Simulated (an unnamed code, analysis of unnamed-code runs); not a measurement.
# hole on Br: energy with the carrier kept on the first site against fraction of the hop, fitted and tested on a withheld row

System: hole on Br, 18 La and 54 Br in the cell. Cell as run: a = 13.725, b = 13.725, c = 13.354 Å, angles 90.0, 90.0, 120.0°, 72 atoms. From the study “Can an added hole hop between Br atoms in LaBr3 (P6_3/m)?”.

Method: energies of the points on the straight line between the two relaxed structures, PBEsol+U (Br p 6.0 eV); PAW set soft_1 (analysis of the unnamed code runs 0.2.0). Settings shared by all rows: cutoff 420 eV, 1×1×1 k-mesh, smearing width 0.01 eV. The cell carries charge +1 in a uniform background. A straight line need not be the lowest path, so the true barrier at this U can be lower, or higher if the ends can still break their symmetry. Limits: sampling at the zone centre alone can move energies of charged and open-shell states by tenths of an eV or more in cells of this size; gap and trapping depend on the U chosen (Br p 6.0 eV); spin–orbit coupling, which can matter with heavy atoms, is left out.

Atoms on the straight line between the two relaxed structures; the second site's minimum lies at 0.000 eV.

Computed values, one withheld:

```tsv
fraction of the hop	energy with the carrier kept on the first site (eV)
0	0.0000
0.125	0.0263
0.25	0.1026
0.375	0.2231
0.5	?
0.625	0.5782
```

Q: What energy with the carrier kept on the first site should the row at fraction of the hop = 0.5 hold? Fit a suitable law to the other rows.

**Law.** A carrier kept on its first site sees a nearly harmonic surface as the atoms move towards the structure of the second site, so its energy rises as λ x² from the minimum, with a cubic term for anharmonicity. In symbols, E = c2 x² + c3 x³, with energy with the carrier kept on the first site in eV.

**Fit.** Least squares on 4 rows gives c2 = 1.74652 and c3 = -0.426127.

```tsv
fraction of the hop	computed	fit	computed − fit
0.125	0.0263	0.02646	-0.00016
0.25	0.1026	0.10250	0.00010
0.375	0.2231	0.22313	-0.00003
0.625	0.5782	0.57820	0.00000
```

Carried on to x = 1 the fit gives c2 + c3 = 1.32 eV, an estimate of the reorganisation energy beyond the rows computed; at x = 1/2 it gives 0.383 eV.

**Prediction.** At fraction of the hop = 0.5 the law predicts 0.38336 eV. The computed value is 0.3826 eV, 0.00076 below the prediction (0.2 % of it). The row lies between fitted rows, so this is an interpolation. The miss is 8.1 times the rms residual of the fit, 0.00009.

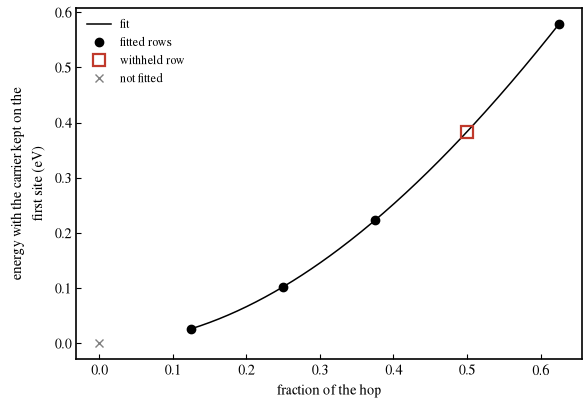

The rows, the fitted law and the withheld row.

Wall times in the study that this comes from, which may hold more runs than are used here (unnamed code, LaBr3, 72 atoms, k-mesh 1×1×1, cutoff 420 eV), all on 8 threads of Arm Neoverse V1, shared host:

| run | level | charge | runs | wall time |
| --- | --- | --- | --- | --- |
| relaxation of atoms | PBEsol+U | 0 | 1 | 76 s |
| relaxation of atoms | PBEsol+U, spin-polarised | +1 | 2 | 7.2 to 7.5 min each |
| SCF, from a saved state | PBEsol+U, spin-polarised | +1 | 10 | 66 to 83 s each |
| SCF | PBEsol+U, spin-polarised | +1 | 1 | 77 s |

Each time is that of one step. Some steps read the files of earlier runs, which need not all be listed here.

[Logs are printed without paths, hosts, clocks, repeated set-up lines and the standing remarks that a program may print on its own settings, such as how far it seeks lower states.]

[Hosts, paths, dates, database ids (printed as entryN), source tags and the programs' standing remarks are cut or masked in the printed files.]
